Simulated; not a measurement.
# NbB2 (P6/mmm): phonon-mediated transition temperature, part 2 of 2

Wanted: λ, ω_log and Tc of NbB2 (P6/mmm). The cell shown first is a relaxed one, from steps not shown here.

DFT PBEsol, scalar-relativistic, plane waves, PAW.

So far, coupling constant λ: step 2 (coupling and resistivity: q 3×3×2, k 9×9×6, scattering …) 0.927. Also log mean phonon energy ħω_log (meV): step 2 24.2.

### 3. Electron–phonon run: q 3×3×3, k 12×12×9, scattering 18×18×12

The next rung changes the q mesh, which sets the reach of the force constants and couplings; the k mesh of the density and its response; the scattering mesh, which samples the Fermi surface; the phonon self-energy between the q points, now taken in.

input.yaml

```yaml
crystal:
  lattice:
    - [3.0924083099, 0.0, 0.0]
    - [-1.546204155, 2.6781041553, 0.0]
    - [0.0, 0.0, 3.2952782237]
  atoms:
    - { symbol: Nb, position: [0.0, 0.0, 0.0] }
    - { symbol: B, position: [0.3333333333, 0.6666666667, 0.5] }
    - { symbol: B, position: [0.6666666667, 0.3333333333, 0.5] }
kpoints:
  mp_grid: { grid: [12, 12, 9] }
hamiltonian:
  xc: pbesol
scf:
  occupations: { method: methfessel_paxton, width: 0.2 }
output:
  eigenvalues: true
phonons:
  method: dfpt
  qmesh: [3, 3, 3]
  temperatures: { t_max: 1000, t_step: 50 }
  qpath:
    path:
      - [[0.0, 0.0, 0.0], [0.5, 0.0, 0.0], [0.33333333, 0.33333333, 0.0], [0.0, 0.0, 0.0], [0.0, 0.0, 0.5], [0.5, 0.0, 0.5], [0.33333333, 0.33333333, 0.5], [0.0, 0.0, 0.5]]
      - [[0.5, 0.0, 0.5], [0.5, 0.0, 0.0]]
      - [[0.33333333, 0.33333333, 0.5], [0.33333333, 0.33333333, 0.0]]
    npoints: 10
  electrical_resistivity:
    mesh: [18, 18, 12]
    temperatures: [20.0, 50.0, 80.0, 100.0, 150.0, 200.0, 273.0, 300.0, 400.0, 500.0, 600.0, 800.0]
  superconductivity: { mesh: [18, 18, 12] }
```

On the command line:

```bash
$ dft run input.yaml --threads 8 --pin off --max-ram 16384MiB --backend cpu --events-out ev --progress --plain --runs-dir out
```

Numbers of over 12 decimals in the logs are rounded to 6 here.

What it wrote:

```text
[...]
Crystal: 3 atoms, lattice volume = 27.291 Å³
Basis set: ecut = 420 eV, 551 PW (Γ), exchange–correlation on 48×48×48 points (8 copies of the dense FFT grid, shifted against one another)
Bands: 14, of which v1, the nominal top of the filled ones, is band 10 counted from 1 (9 counted from 0)
Symmetry: 24 space group operations
k-points: 95 of 1296
[...]
SCF iter   1: F=—  HF=-4803.157090 eV  |F-HF|=—  |Δ(HF+E_count)|=         —  Δρ=4.38e-3  dr2=6.70e-3  ethr=1.77e-3  ⟨swp⟩=5.2  Hψ=6773  notcnv=0
[...]
SCF iter   8: F=-4803.155074 eV  HF=-4803.155074 eV  |F-HF|=9.09e-13  |Δ(HF+E_count)|=  4.09e-11  S|Δr|=    0.00e0  Δρ=5.71e-8  dr2=2.73e-13  ethr=1.00e-12  ⟨swp⟩=6.0  Hψ=5460  notcnv=0
SCF 1 converged in 8 iterations: F = -4803.155074 eV  dr2 = 2.73e-13
[...]
NSCF: frozen V_eff on 95 k-points
[...]
SCF iter   1: F=—  HF=-4803.157090 eV  |F-HF|=—  |Δ(HF+E_count)|=         —  Δρ=4.38e-3  dr2=6.70e-3  ethr=1.77e-3  ⟨swp⟩=5.2  Hψ=6773  notcnv=0
[...]
SCF iter   8: F=-4803.155074 eV  HF=-4803.155074 eV  |F-HF|=1.82e-12  |Δ(HF+E_count)|=  4.00e-11  S|Δr|=    0.00e0  Δρ=5.66e-8  dr2=2.68e-13  ethr=1.00e-12  ⟨swp⟩=3.0  Hψ=3469  notcnv=0
SCF 2 converged in 8 iterations: F = -4803.155074 eV  dr2 = 2.68e-13
[...]
SCF converged after 8 iterations
[...]
Free energy (F): -4803.155074 eV
[...]
Internal energy: -4803.151437 eV  (E = F + TS)
E sigma→0 (E₀):  -4803.154165 eV
Entropy (-TS):   -0.003637 eV (-1.212 meV/atom)
Fermi energy:    18.652255 eV
[...]
--- Band table (eV; the first three rows and the last of 95) ---
  k-point 0: bands = [... 6 lower, 14.2583, 14.2877, 15.5248, 19.9227, 19.9227, 21.8595, 21.8595, 22.9307]
  k-point 1: bands = [... 6 lower, 14.3992, 14.3992, 16.1584, 19.2023, 19.2023, 21.4188, 21.4188, 22.9950]
  k-point 2: bands = [... 6 lower, 14.8178, 14.8178, 17.2056, 18.1186, 18.1186, 20.3379, 20.3379, 22.9569]
  k-point 94: bands = [... 6 lower, 12.3740, 14.2932, 14.2932, 20.8870, 23.1040, 23.1040, 23.9604, 23.9604]
[...]
ASR residual: 3.324e-5 → 0.000e0 eV/Å²; symmetrization residual: 9.341e-8 eV/Å²
  ASR residual per site (eV/Å²): 3.32e-5 7.07e-6 7.07e-6
  Γ frequencies (cm⁻¹): 0.00 0.00 0.00 442.29 442.29 493.15 545.36 820.29 820.29
--- Phonons (arbitrary-q DFPT): 6 irreducible q on the 3×3×3 mesh ---
[...]
interpolated dispersion: 93 rows × 9 modes
[...]
--- Electrical resistivity: potentials and phonons of a 3×3×3 supercell ---
[...]
at the Fermi level of each mesh (of a tensor a third of its trace):
[...]
18×18×12                     0.4986              8.0906    0.6761    0.6571          32.710
          9×9×6                     0.5142              7.2757    0.7007    0.6916          32.064
  resistivity on the deck's mesh, µΩ·cm:
[...]
20.00     2.7464e-4              no     3.0089e-4     3.0089e-4     2.2214e-4       6.7626e-4         4.3240e-4
     50.00     9.9663e-2              no     1.0329e-1     1.0329e-1     9.2418e-2       1.8479e-1         1.0380e-1
     80.00     6.6317e-1              no     6.7652e-1     6.7652e-1     6.3647e-1       8.9919e-1         6.7328e-1
    100.00      1.2558e0              no      1.2784e0      1.2784e0      1.2105e0        1.5417e0          1.2700e0
    150.00      3.0420e0              no      3.1015e0      3.1015e0      2.9230e0        3.3920e0          3.0680e0
    200.00      5.0493e0              no      5.1584e0      5.1584e0      4.8311e0        5.4432e0          5.0853e0
    273.00      8.1719e0              no      8.3654e0      8.3654e0      7.7849e0        8.6005e0          8.2235e0
    300.00      9.3479e0              no      9.5747e0      9.5747e0      8.8944e0        9.7842e0          9.4062e0
    400.00      1.3678e1              no      1.4032e1      1.4032e1      1.2971e1        1.4149e1          1.3765e1
    500.00      1.7903e1              no      1.8383e1      1.8383e1      1.6941e1        1.8439e1          1.8019e1
    600.00      2.2010e1              no      2.2615e1      2.2615e1      2.0799e1        2.2649e1          2.2157e1
    800.00      2.9942e1              no      3.0791e1      3.0791e1      2.8246e1        3.0915e1          3.0151e1
[...]
vibrations of 27 cells: unjudged by the run; compare a larger repeat
[...]
at the force constants' own smearing the fine mesh and the k-points of their solves give squared frequencies that differ by 10.8 % of the larger at the most, at (0.3333, 0.3333, 0.3333)
--- Superconductivity: potentials and phonons of a 3×3×3 supercell ---
           mesh         λ    ħω_log (meV)  μ* declared at (meV)
       18×18×12    0.6761          32.710               45.805
          9×9×6    0.7007          32.064               44.947
  λ by the species' shares of the modes' patterns: Nb 0.4647, B 0.2114
[...]
0.08     14.272        14.896        13.506        13.533        14.221        14.199         14.199
      0.10     12.106        12.583        11.152        11.171        11.874        11.850         11.852
      0.12     10.080        10.441         9.051         9.062         9.773         9.746          9.750
      0.13      9.126         9.438         8.096         8.103         8.814         8.787          8.792
      0.14      8.213         8.481         7.205         7.207         7.916         7.888          7.895
      0.16      6.520         6.716         5.609         5.605         6.301         6.272          6.281
      0.20      3.718         3.814         3.140         3.126         3.761         3.732          3.745
[...]
vibrations of 27 cells: unjudged by the run; compare a larger repeat
[...]
```

The job ended after 4.6 min (8 threads of Arm Neoverse V1, shared host; peak memory 3.4 GiB; 35 min of CPU time).

Numbers from this step:

* zero point energy: 0.2679 eV/cell
* highest frequency, solved or plainly interpolated: 827 cm⁻¹
* Debye temperature (second moment): 985 K
* resistivity at 300 K: 9.348 μΩ cm, mean of the axes
* coupling constant λ: 0.6761
* density of states at the Fermi level: 0.4986 states/eV a spin and cell
* log mean phonon energy ħω_log: 32.71 meV
* transport coupling constant λ_tr: 0.6403, 0.6403, 0.6906 (xx, yy, zz)
* Drude plasma energy: 7.875, 7.875, 8.506 eV (xx, yy, zz)
* resistivity times mean free path: 6.972, 6.972, 5.914 × 10⁻¹⁶ Ω m² (xx, yy, zz)
* second-moment phonon energy ħω₂: 45.80 meV

Transition temperatures:

```
  μ*  McMillan Tc (K)  Allen–Dynes Tc (K)  isotropic Fermi-surface Tc (K)  isotropic full bandwidth Tc (K)  anisotropic Fermi-surface Tc (K)  anisotropic full bandwidth Tc (K)  anisotropic narrow window Tc (K)
0.08             14.3                14.9                            13.5                             13.5                              14.2                               14.2                              14.2
 0.1             12.1                12.6                            11.2                             11.2                              11.9                               11.9                              11.9
0.12             10.1                10.4                            9.05                             9.06                              9.77                               9.75                              9.75
0.13             9.13                9.44                             8.1                              8.1                              8.81                               8.79                              8.79
0.14             8.21                8.48                             7.2                             7.21                              7.92                               7.89                              7.89
0.16             6.52                6.72                            5.61                              5.6                               6.3                               6.27                              6.28
 0.2             3.72                3.81                            3.14                             3.13                              3.76                               3.73                              3.75
```

The Eliashberg function α²F has structure finer than the step of the table below, so its rows give means over 5 meV, whole bins alone (the curve runs from 0.4 to 102 meV). Peaks (meV: height): α²F 20.4: 0.532, 28.4: 0.650, 62.1: 0.451, 65.3: 0.455, 97.3: 0.739; α²F tr 26.8: 0.705, 62.1: 0.508, 65.3: 0.498, 97.3: 0.714.

Eliashberg function α²F against phonon energy; means over each step:

| phonon energy (meV) | α²F | α²F tr |
| --- | --- | --- |
| 5 | 4.8e-4 | 1.3e-4 |
| 10 | 0.00377 | 0.00201 |
| 15 | 0.0202 | 0.0163 |
| 20 | 0.339 | 0.288 |
| 25 | 0.550 | 0.578 |
| 30 | 0.202 | 0.184 |
| 35 | 0 | 0 |
| 40 | 0 | 0 |
| 45 | 0 | 0 |
| 50 | 0.00226 | 0.00152 |
| 55 | 0.0948 | 0.0992 |
| 60 | 0.208 | 0.222 |
| 65 | 0.361 | 0.388 |
| 70 | 0.178 | 0.179 |
| 75 | 0.0338 | 0.0292 |
| 80 | 0.0427 | 0.0421 |
| 85 | 0.0530 | 0.0612 |
| 90 | 0.0518 | 0.0569 |
| 95 | 0.258 | 0.268 |

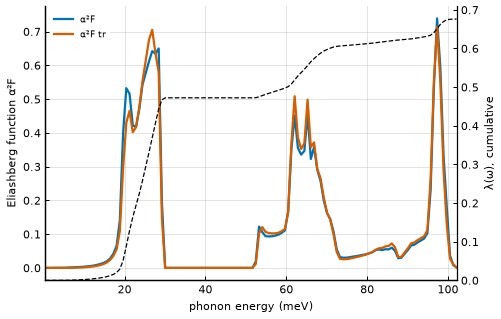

Eliashberg function α²F, plotted against phonon energy. The dashed line is the running λ.

The Eliashberg function α²F has structure finer than the step of the table below, so its rows give means over 5 meV, whole bins alone (the curve runs from 0.4 to 102 meV). Peaks (meV: height): α²F 20.4: 0.532, 28.4: 0.650, 62.1: 0.451, 65.3: 0.455, 97.3: 0.739; Nb 20.4: 0.516, 28.4: 0.643; B 62.1: 0.436, 65.3: 0.446, 97.3: 0.738.

Table of Eliashberg function α²F by phonon energy; means over each step:

```csv
phonon energy (meV),α²F,Nb,B
5,4.8e-4,3.8e-4,8.3e-5
10,0.00377,0.00318,5.6e-4
15,0.0202,0.0180,0.00214
20,0.339,0.328,0.0112
25,0.550,0.542,0.00890
30,0.202,0.200,0.00231
35,0,0,0
40,0,0,0
45,0,0,0
50,0.00226,2.7e-4,0.00199
55,0.0948,0.00737,0.0874
60,0.208,0.00912,0.199
65,0.361,0.00744,0.354
70,0.178,9.8e-4,0.177
75,0.0338,2.2e-4,0.0335
80,0.0427,2.0e-4,0.0425
85,0.0530,1.9e-4,0.0528
90,0.0518,2.1e-4,0.0516
95,0.258,6.3e-4,0.258
```

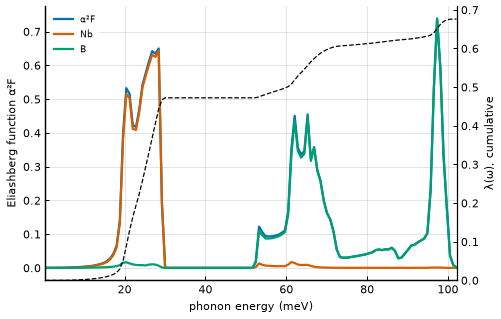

Eliashberg function α²F, plotted against phonon energy. The dashed line is the running λ.

Anisotropic full-bandwidth solution, weighted at the Fermi level. Gaps:

```
 mu*  T (K)  mean gap (meV)  5 % (meV)  95 % (meV)  mean Z
 0.1   2.96             1.8        1.3        2.16    1.67
 0.1   5.93            1.72       1.24        2.06    1.67
 0.1   8.89            1.39       1.01        1.67    1.67
 0.1   10.7           0.945      0.687        1.13    1.67
0.13    2.2            1.31      0.898        1.59    1.67
0.13   4.39            1.25       0.86        1.52    1.67
0.13   6.59            1.01      0.698        1.23    1.67
0.13   7.91           0.683      0.475       0.832    1.67
0.16   1.57           0.915      0.594        1.14    1.67
0.16   3.14           0.872      0.568        1.08    1.67
0.16    4.7           0.703       0.46       0.871    1.67
0.16   5.64           0.476      0.312       0.589    1.67
```

The dTc/da2F by phonon energy:

| phonon energy (meV) | dTc/da2F (K/meV) |
| --- | --- |
| 10 | 4.55 |
| 20 | 3.39 |
| 30 | 2.62 |
| 40 | 2.11 |
| 50 | 1.75 |
| 60 | 1.48 |
| 70 | 1.28 |
| 80 | 1.12 |
| 90 | 0.991 |
| 100 | 0.885 |

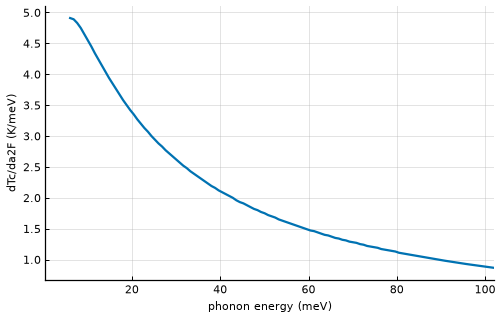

dTc/da2F against phonon energy.

Share of the Fermi-level states against lambda of a state:

```csv
lambda of a state,share of the Fermi-level states
0.372,0
0.403,2.0e-4
0.434,0.0359
0.465,0.0202
0.495,0.0695
0.526,0.0199
0.557,0.0641
0.588,0.0389
0.619,0.0758
0.649,0.0406
0.680,0.128
0.711,0.135
0.742,0.171
0.773,0.0431
0.803,0.0537
0.834,0.062
0.865,0.0294
0.896,0.0078
0.927,0.0036
0.957,4.0e-4
0.988,3.0e-4
1.020,0
1.050,0
1.080,1.0e-4
```

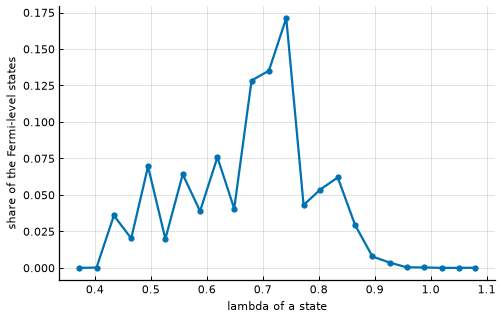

Share of the Fermi-level states against lambda of a state.

### 4. Results

```json
{
  "meshes": "q 3×3×3, k 12×12×9, scattering 18×18×12",
  "coupling constant λ": "0.676",
  "log mean phonon energy ħω_log": "32.7 meV",
  "Allen–Dynes Tc at μ* = 0.1": "12.6 K",
  "Allen–Dynes Tc at μ* = 0.13": "9.44 K",
  "anisotropic Eliashberg Tc at μ* = 0.1": "11.9 K",
  "anisotropic Eliashberg Tc at μ* = 0.13": "8.79 K"
}
```

In the last run (PBEsol, q 3×3×3, k 12×12×9, scattering 18×18×12), with λ = 0.68 and ħω_log = 32.7 meV, Tc at μ* = 0.13 is 9.1 K by McMillan's formula, 9.4 K by Allen and Dynes's and 8.8 K by the anisotropic Eliashberg equations. Raising μ* from 0.10 to 0.16 lowers the Allen–Dynes value from 13 to 6.7 K. The mean gap at a quarter of Tc gives 2Δ/k_B Tc = 3.46, against 3.53 in weak-coupling theory. The gap spreads from 0.90 to 1.6 meV over nine tenths of the Fermi surface. By the run's own test λ is not converged in the fine mesh: it moves by 4 % between the two finest, and by up to 17 % in the other runs. The run's transport test calls it not converged in the mesh; ρ(300 K) moves by 33 % in the component that moves most. Over the runs, λ takes the values 0.927 and 0.676, in the order shown. μ* is a typed number, phonons are harmonic, and spin fluctuations are left out; at μ* = 0.13 McMillan's formula turns 1 % in λ into about 3.1 % in Tc.

[Logs are printed without paths, hosts, clocks, repeated set-up lines and the standing remarks that a program may print on its own settings, such as how far it seeks lower states.]

[Hosts, paths, dates, database ids (printed as entryN), source tags and the programs' standing remarks are cut or masked in the printed files.]
